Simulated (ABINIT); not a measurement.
## PtSeS (P3m1): a self-consistent loop beyond G0W0, cycle by cycle

Aim: iterate the self-energy on PtSeS (P3m1) and follow the gap from cycle to cycle.

Program: ABINIT 10.8.3. Level of theory: LDA and many-body steps on it, plane waves. Results are calculated unless marked as measured.

## 1. The starting structure

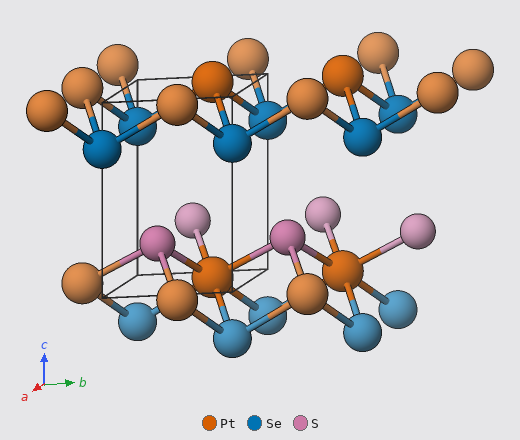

The cell as given, slightly off an axis (platinum orange, selenium blue, sulfur pink). 1×2×1 cells are drawn. Some periodic images of atoms are drawn too.

The cell and positions are those that the Materials Project relaxed with its own functionals (PBE, PBE+U or r2SCAN), kept fixed. Spin-orbit coupling is left out unless a step names it.

## 2. Empty states on the mesh, 3×3×2 mesh, 54 bands

This step: ABINIT 10.8.3; DFT, LDA, plane waves, norm-conserving pseudopotentials.

The sums over transitions need many empty states on a uniform mesh; this step solves for them.

File run.abi:

```
acell 3*1.0 Angstrom
rprim 
  3.682483399834 -0.000000000008 0.000000000000
  -1.841241699910 3.189124173275 0.000000000000
  0.000000000000 0.000000000000 5.426380000000
ntypat 3
znucl 78 34 16
natom 3
typat 1 2 3
xred 
  0.333333333333 0.666666666667 0.008069000000
  -0.000000000000 0.000000000000 0.761670000000
  0.666666666667 0.333333333333 0.230261000000
pp_dirpath "pseudos"
pseudos "Pt.upf, Se.upf, S.upf"
ecut 48
ngkpt 3 3 2
nshiftk 1
shiftk 0 0 0
kptopt 1
chksymbreak 0
iscf -2
irdden 1
istwfk *1
nband 54
nbdbuf 4
tolwfr 1e-09
nstep 60
prtvol 0
indata_prefix "in"
outdata_prefix "out"
tmpdata_prefix "tmp"
```

Started as:

```sh
OMP_NUM_THREADS=1 mpirun -n 4 abinit run.abi > log
```

Numbers of over 12 decimals in the logs are rounded to 6 here.

Output:

```text
.Version 10.8.3 of ABINIT. v10.8.2 released Aug 2026.

 Symmetries : space group P3 m 1 (#156); Bravais hP (primitive hexag.)
[... echo of the input left out ...]
== DATASET  1 ==================================================================
-   mpi_nproc: 4, omp_nthreads: 1 (-1 if OMP is not activated)

--- !DatasetInfo
iteration_state: {dtset: 1, }
dimensions: {natom: 3, nkpt: 6, mband: 54, nsppol: 1, nspinor: 1, nspden: 1, mpw: 6848, }
cutoff_energies: {ecut:  48.0, pawecutdg:  -1.0, }
[...]
0.69965    0.70914    0.70914    0.71699    0.74069    0.74514    0.74514    0.75982
   0.81593    1.01727    1.01727    1.03824    1.08223    1.13058    1.13058    1.15574
   1.15574    1.24284    1.24284    1.30268    1.32094    1.34355
 prteigrs : prtvol=0 or 1, do not print more k-points.

== END DATASET(S) ==============================================================
================================================================================

 -outvars: echo values of variables after computation  --------
            nband          54
             nkpt           6
          spgroup         156
 [... the other variables as echoed above ...]

 Calculation completed.
```

It took 27 s on 4 MPI ranks of Arm Neoverse V1, shared host; peak memory 0.32 GiB.

This step gave:

```yaml
gap: 0.3883 eV
k_of_the_valence_top: 0, 0, 0
k_of_the_conduction_bottom: 0.3333, 0.3333, 0
least_direct_gap: 1.697 eV
k_points_computed: 6
lowest_point_of_the_top_converged_band_above_the_valence_top: 24.95 eV
```

On this mesh the gap is 0.388 eV.

The density comes from a self-consistent run that is not shown.

## 3. Screening, 3×3×2 mesh, 50 bands, screening to 87.1 eV

The RPA dielectric matrix is built and inverted for each q.

This step: RPA screening on LDA, plane waves, norm-conserving pseudopotentials.

Changes to run.abi since step 2:

```diff
@@ -21,10 +21,11 @@
 chksymbreak 0
-iscf -2
-irdden 1
 istwfk *1
-nband 54
-nbdbuf 4
-tolwfr 1e-09
-nstep 60
-prtvol 0
+occopt 1
+irdwfk 1
+optdriver 3
+nband 50
+ecuteps 3.2
+inclvkb 2
+awtr 1
+symchi 1
 indata_prefix "in"
```

Output:

```text
.Version 10.8.3 of ABINIT. v10.8.2 released Aug 2026.

 Symmetries : space group P3 m 1 (#156); Bravais hP (primitive hexag.)
[... echo of the input left out ...]
== DATASET  1 ==================================================================
-   mpi_nproc: 4, omp_nthreads: 1 (-1 if OMP is not activated)

--- !DatasetInfo
iteration_state: {dtset: 1, }
dimensions: {natom: 3, nkpt: 6, mband: 50, nsppol: 1, nspinor: 1, nspden: 1, mpw: 6848, }
cutoff_energies: {ecut:  48.0, pawecutdg:  -1.0, }
electrons: {nelect:   4.80000000E+01, charge:   0.00000000E+00, occopt:   1.00000000E+00, tsmear:   1.00000000E-02, }

 SCREENING: Calculation of the susceptibility and dielectric matrices

 Based on a program developped by R.W. Godby, V. Olevano, G. Onida, and L. Reining.
 Incorporated in ABINIT by V. Olevano, G.-M. Rignanese, and M. Torrent.
.Using double precision arithmetic ; gwpc =  8

[... cell and pseudopotentials left out ...]
--------------------------------------------------------------------------------

 ==== K-mesh for the wavefunctions ====
 Number of points in the irreducible wedge :     6
[... list of points left out ...]
 Together with  6 symmetry operations and time-reversal symmetry
 yields    18 points in the full Brillouin Zone.

 ==== Q-mesh for the screening function ====
 Number of points in the irreducible wedge :     6
[... list of points left out ...]
 Together with  6 symmetry operations and time-reversal symmetry
 yields    18 points in the full Brillouin Zone.

 setmesh: FFT mesh size selected  =    24x   24x   40
          total number of points  =        23040

 vcoul_init : cutoff-mode = AUXILIARY_FUNCTION
 q-points for optical limit:   1
     1)      0.000010    0.000020    0.000030

- screening: taking advantage of time-reversal symmetry
- Maximum band index for partially occupied states nbvw = 24
- Remaining bands to be divided among processors   nbcw = 26
- Number of bands treated by each node ~6

 Number of electrons calculated from density =   48.0000; Expected =   48.0000
 average of density, n =  0.111615
 r_s =    1.2884
 omega_plasma =   32.2268 [eV]

 calculating chi0 at frequencies [eV] :
  1    0.000000E+00    0.000000E+00
  2    0.000000E+00    3.222676E+01

--------------------------------------------------------------------------------
  q-point number  1        q = ( 0.000000, 0.000000, 0.000000) [r.l.u.]
--------------------------------------------------------------------------------
[... chi0 elements left out ...]
 For q-point:  0.000010 0.000020 0.000030
  dielectric constant =  12.8967
  dielectric constant without local fields =  15.5690

  Average fulfillment of the sum rule on Im[epsilon] for q-point    1 :     25.87  [%]
[... wings left out ...]
  q-point number  2        q = ( 0.333333, 0.000000, 0.000000) [r.l.u.]
--------------------------------------------------------------------------------
[... chi0 elements left out ...]
  Average fulfillment of the sum rule on Im[epsilon] for q-point    2 :     33.45  [%]

 [... 4 further q-points ...]
```

Run time: 12 s. Hardware: 4 MPI ranks; peak memory 0.77 GiB; 48 s of CPU time.

This step gave:

* ε∞ with local fields, on this mesh, along the program's q direction: 12.90
* the same without local fields: 15.57
* plasma frequency: 32.23 eV
* plane waves in the screening matrix: 111

Local fields lower ε∞ by 17 %. On a Γ-centred mesh this coarse the value itself is usually too large, while a short band sum pulls it down.

## 4. G0W0

The self-energy is evaluated for the states that the input lists, and the levels follow from it, in one-shot runs by the linearised quasiparticle equation.

This step: G0W0 on LDA, plane waves, norm-conserving pseudopotentials.

Changes to run.abi since step 3:

```diff
@@ -24,8 +24,17 @@
 irdwfk 1
-optdriver 3
+optdriver 4
 nband 50
+gwcalctyp 0
+ecutsigx 48
+symsigma 1
+nkptgw 2
+kptgw 
+  0.0000000000 0.0000000000 0.0000000000
+  0.3333333333 0.3333333333 0.0000000000
+bdgw 
+  22 26
+  23 26
 ecuteps 3.2
-inclvkb 2
-awtr 1
-symchi 1
+irdscr 1
+ppmodel 1
 indata_prefix "in"
```

Output:

```text
.Version 10.8.3 of ABINIT. v10.8.2 released Aug 2026.

 Symmetries : space group P3 m 1 (#156); Bravais hP (primitive hexag.)
[... echo of the input left out ...]
== DATASET  1 ==================================================================
-   mpi_nproc: 4, omp_nthreads: 1 (-1 if OMP is not activated)

--- !DatasetInfo
iteration_state: {dtset: 1, }
dimensions: {natom: 3, nkpt: 6, mband: 50, nsppol: 1, nspinor: 1, nspden: 1, mpw: 6848, }
cutoff_energies: {ecut:  48.0, pawecutdg:  -1.0, }
electrons: {nelect:   4.80000000E+01, charge:   0.00000000E+00, occopt:   1.00000000E+00, tsmear:   1.00000000E-02, }

 SIGMA: Calculation of the GW corrections

 Based on a program developped by R.W. Godby, V. Olevano, G. Onida, and L. Reining.
 Incorporated in ABINIT by V. Olevano, G.-M. Rignanese, and M. Torrent.
.Using double precision arithmetic ; gwpc =  8

[... cell and pseudopotentials left out ...]
--------------------------------------------------------------------------------

 ==== K-mesh for the wavefunctions ====
 Number of points in the irreducible wedge :     6
[... list of points left out ...]
 Together with  6 symmetry operations and time-reversal symmetry
 yields    18 points in the full Brillouin Zone.

 ==== Q-mesh for screening function ====
 Number of points in the irreducible wedge :     6
[... list of points left out ...]
 Together with  6 symmetry operations and time-reversal symmetry
 yields    18 points in the full Brillouin Zone.

 vcoul_init : cutoff-mode = AUXILIARY_FUNCTION
 q-points for optical limit:   1
     1)      0.000010    0.000020    0.000030
 setmesh: FFT mesh size selected  =    40x   40x   64
          total number of points  =       102400

 Number of electrons calculated from density =   48.0000; Expected =   48.0000
 average of density, n =  0.111615
 r_s =    1.2884
 omega_plasma =   32.2268 [eV]

 === KS Band Gaps ===
  >>>> For spin  1
   Minimum direct gap =   1.6971 [eV], located at k-point      :   0.3333  0.3333  0.0000
   Fundamental gap    =   0.3882 [eV], Top of valence bands at :   0.0000  0.0000  0.0000
                                       Bottom of conduction at :   0.3333  0.3333  0.0000
 SIGMA fundamental parameters:
 PLASMON POLE MODEL  1
 number of plane-waves for SigmaX                 6775
 number of plane-waves for SigmaC and W            111
 number of plane-waves for wavefunctions          6775
 number of bands                                    50
 number of independent spin polarizations            1
 number of spinorial components                      1
 number of k-points in IBZ                           6
 number of q-points in IBZ                           6
 number of symmetry operations                       6
 number of k-points in BZ                           18
 number of q-points in BZ                           18
 number of frequencies for dSigma/dE                 9
 frequency step for dSigma/dE [eV]                0.25
 number of omega for Sigma on real axis              0
 max omega for Sigma on real axis  [eV]           0.00
 zcut for avoiding poles [eV]                     0.10

 EPSILON^-1 parameters (SCR file):
 dimension of the eps^-1 matrix on file            111
 dimension of the eps^-1 matrix used               111
 number of plane-waves for wavefunctions          6775
 number of bands                                    50
 number of q-points in IBZ                           6
 number of frequencies                               2
 number of real frequencies                          1
 number of imag frequencies                          1

 matrix elements of self-energy operator (all in [eV])

 Perturbative Calculation

--- !SelfEnergy_ee
iteration_state: {dtset: 1, }
kpoint     : [   0.000,    0.000,    0.000, ]
spin       : 1
KS_gap     :    1.982
QP_gap     :    2.782
Delta_QP_KS:    0.801
data: !SigmaeeData |
     Band     E0 <VxcDFT>   SigX SigC(E0)      Z dSigC/dE  Sig(E)    E-E0       E
       22   5.895 -14.626 -16.282   2.311   0.791  -0.265 -14.109   0.518   6.413
       23   5.895 -14.626 -16.282   2.311   0.791  -0.265 -14.109   0.518   6.413
       24   6.746 -14.348 -15.347   1.748   0.785  -0.273 -13.760   0.588   7.335
       25   8.728 -17.206 -13.455  -1.991   0.789  -0.267 -15.817   1.389  10.117
       26   8.728 -17.206 -13.455  -1.991   0.789  -0.267 -15.817   1.389  10.117

--- !SelfEnergy_ee
iteration_state: {dtset: 1, }
kpoint     : [   0.333,    0.333,    0.000, ]
spin       : 1
KS_gap     :    1.697
QP_gap     :    2.419
Delta_QP_KS:    0.722
data: !SigmaeeData |
     Band     E0 <VxcDFT>   SigX SigC(E0)      Z dSigC/dE  Sig(E)    E-E0       E
       23   5.211 -17.896 -20.958   3.963   0.782  -0.279 -17.192   0.705   5.916
       24   5.437 -17.535 -20.750   3.965   0.777  -0.287 -16.952   0.583   6.020
       25   7.135 -17.021 -13.337  -2.038   0.793  -0.262 -15.716   1.305   8.439
       26   7.438 -16.935 -13.182  -2.121   0.792  -0.263 -15.643   1.292   8.731

== END DATASET(S) ==============================================================
================================================================================

 -outvars: echo values of variables after computation  --------
           etotal      0.0000000000E+00
            nband          50
             nkpt           6
          spgroup         156
 [... the other variables as echoed above ...]

 Calculation completed.
```

Run time: 5 s. Hardware: 4 MPI ranks; peak memory 0.19 GiB; 20 s of CPU time.

Numbers from this step:

```yaml
g0w0_gap_on_the_points_computed: 1.104 eV
starting_gap_on_the_mesh: 0.3883 eV
k_of_the_valence_top: 0, 0, 0
k_of_the_conduction_bottom: 0.3333, 0.3333, 0
z_at_the_valence_top: 0.785
z_at_the_conduction_bottom: 0.793
least_direct_g0w0_gap_on_the_computed_points: 2.419 eV
```

The gap on the mesh goes from 0.39 eV to 1.10 eV, a correction of +0.72 eV.

## 5. QSGW, cycle 1

This step: QSGW on LDA, plane waves, norm-conserving pseudopotentials.

Changes to run.abi since step 4:

```diff
@@ -26,12 +26,20 @@
 nband 50
-gwcalctyp 0
+gwcalctyp 28
 ecutsigx 48
-symsigma 1
-nkptgw 2
+symsigma 0
+nkptgw 6
 kptgw 
   0.0000000000 0.0000000000 0.0000000000
+  0.3333333333 0.0000000000 0.0000000000
   0.3333333333 0.3333333333 0.0000000000
+  0.0000000000 0.0000000000 0.5000000000
+  0.3333333333 0.0000000000 0.5000000000
+  0.3333333333 0.3333333333 0.5000000000
 bdgw 
-  22 26
-  23 26
+  16 30
+  16 30
+  16 30
+  16 30
+  16 30
+  16 30
 ecuteps 3.2
@@ -39,2 +47,3 @@
 ppmodel 1
+rhoqpmix 0.3
 indata_prefix "in"
```

Output:

```text
.Version 10.8.3 of ABINIT. v10.8.2 released Aug 2026.

 Symmetries : space group P3 m 1 (#156); Bravais hP (primitive hexag.)
[... echo of the input left out ...]
== DATASET  1 ==================================================================
-   mpi_nproc: 4, omp_nthreads: 1 (-1 if OMP is not activated)

--- !DatasetInfo
iteration_state: {dtset: 1, }
dimensions: {natom: 3, nkpt: 6, mband: 50, nsppol: 1, nspinor: 1, nspden: 1, mpw: 6848, }
cutoff_energies: {ecut:  48.0, pawecutdg:  -1.0, }
electrons: {nelect:   4.80000000E+01, charge:   0.00000000E+00, occopt:   1.00000000E+00, tsmear:   1.00000000E-02, }

 SIGMA: Calculation of the GW corrections

 Based on a program developped by R.W. Godby, V. Olevano, G. Onida, and L. Reining.
 Incorporated in ABINIT by V. Olevano, G.-M. Rignanese, and M. Torrent.
.Using double precision arithmetic ; gwpc =  8

[... cell and pseudopotentials left out ...]
--------------------------------------------------------------------------------

 ==== K-mesh for the wavefunctions ====
 Number of points in the irreducible wedge :     6
[... list of points left out ...]
 Together with  6 symmetry operations and time-reversal symmetry
 yields    18 points in the full Brillouin Zone.

 ==== Q-mesh for screening function ====
 Number of points in the irreducible wedge :     6
[... list of points left out ...]
 Together with  6 symmetry operations and time-reversal symmetry
 yields    18 points in the full Brillouin Zone.

 vcoul_init : cutoff-mode = AUXILIARY_FUNCTION
 q-points for optical limit:   1
     1)      0.000010    0.000020    0.000030
 setmesh: FFT mesh size selected  =    40x   40x   64
          total number of points  =       102400

 Number of electrons calculated from density =   48.0000; Expected =   48.0000
[...]
KS_gap     :    2.016
QP_gap     :    2.947
Delta_QP_KS:    0.931
data: !SigmaeeData |
     Band     E_DFT   <VxcDFT>   E(N-1)  <Hhartree>   SigX  SigC[E(N-1)]    Z     dSigC/dE  Sig[E(N)]  DeltaE  E(N)_pert E(N)_diago
[...]
--- !SelfEnergy_ee
iteration_state: {dtset: 1, }
kpoint     : [   0.333,    0.333,    0.500, ]
spin       : 1
KS_gap     :    3.308
QP_gap     :    4.170
Delta_QP_KS:    0.862
data: !SigmaeeData |
     Band     E_DFT   <VxcDFT>   E(N-1)  <Hhartree>   SigX  SigC[E(N-1)]    Z     dSigC/dE  Sig[E(N)]  DeltaE  E(N)_pert E(N)_diago
[...]
29    14.084   -10.992    14.084    25.076    -5.569    -4.076     1.000     0.000    -9.645     1.347    15.431    15.471
       30    14.492   -10.609    14.492    25.100    -5.094    -4.132     1.000     0.000    -9.226     1.383    15.875    16.095

 New Fermi energy :        2.996234E-01 Ha ,    8.153168E+00 eV

 === QP Band Gaps ===
  >>>> For spin  1
   Minimum direct gap =   2.5658 [eV], located at k-point      :   0.3333  0.3333  0.0000
   Fundamental gap    =   1.2861 [eV], Top of valence bands at :   0.0000  0.0000  0.0000
                                       Bottom of conduction at :   0.3333  0.3333  0.0000

 writing QP data on file : out_QPS

 Convergence of QP corrections
 >>>>> For spin  1 <<<<<
.  kptgw no:  1; Maximum DeltaE = (   0.000   0.000) for band index: 10
.  kptgw no:  2; Maximum DeltaE = (   1.760   0.001) for band index: 11
.  kptgw no:  3; Maximum DeltaE = (   1.640  -0.004) for band index: 15
.  kptgw no:  4; Maximum DeltaE = (   1.528  -0.000) for band index: 13
.  kptgw no:  5; Maximum DeltaE = (   1.400   0.001) for band index: 12
.  kptgw no:  6; Maximum DeltaE = (   1.709  -0.000) for band index: 12

== END DATASET(S) ==============================================================
================================================================================

 -outvars: echo values of variables after computation  --------
           etotal      0.0000000000E+00
            nband          50
             nkpt           6
          spgroup         156
 [... the other variables as echoed above ...]

 Calculation completed.
```

Elapsed: 28 s, on 4 MPI ranks; peak memory 1.3 GiB; 1.9 min of CPU time.

This step gave:

```yaml
quasiparticle_gap_on_the_mesh: 1.286 eV
gap_of_the_density_functional_on_the_mesh: 0.3883 eV
k_of_the_valence_top: 0, 0, 0
k_of_the_conduction_bottom: 0.3333, 0.3333, 0
z_at_the_valence_top: 1
z_at_the_conduction_bottom: 1
least_direct_quasiparticle_gap_on_the_computed_points: 2.566 eV
```

Against G0W0 in ABINIT (3×3×2 mesh, 50 bands, screening to 87.1 eV, Godby-Needs plasmon pole), the gap moves by +0.182 eV.

[end of part 1 of 4]

[Paths, hosts, dates, memory and timing lines, banners, echoed tables and standing remarks are left out of the program output.]

[Logs are printed without paths, hosts, clocks, repeated set-up lines and the standing remarks that a program may print on its own settings, such as how far it seeks lower states.]

[Runs of the session that timed out or met a known fault of the program may be left out.]

[Hosts, paths, dates, database ids (printed as entryN), source tags and the programs' standing remarks are cut or masked in the printed files.]

[G0W0 gaps are taken among the corrected bands and points alone; a level outside them can change the order at an edge.]

[Where the unnamed code stands beside ABINIT at settings called matched, ABINIT's density can come from a denser mesh and the files from another edition; pairs whose starting gaps differed by over 0.03 eV were left out, so agreement reads better than it is.]
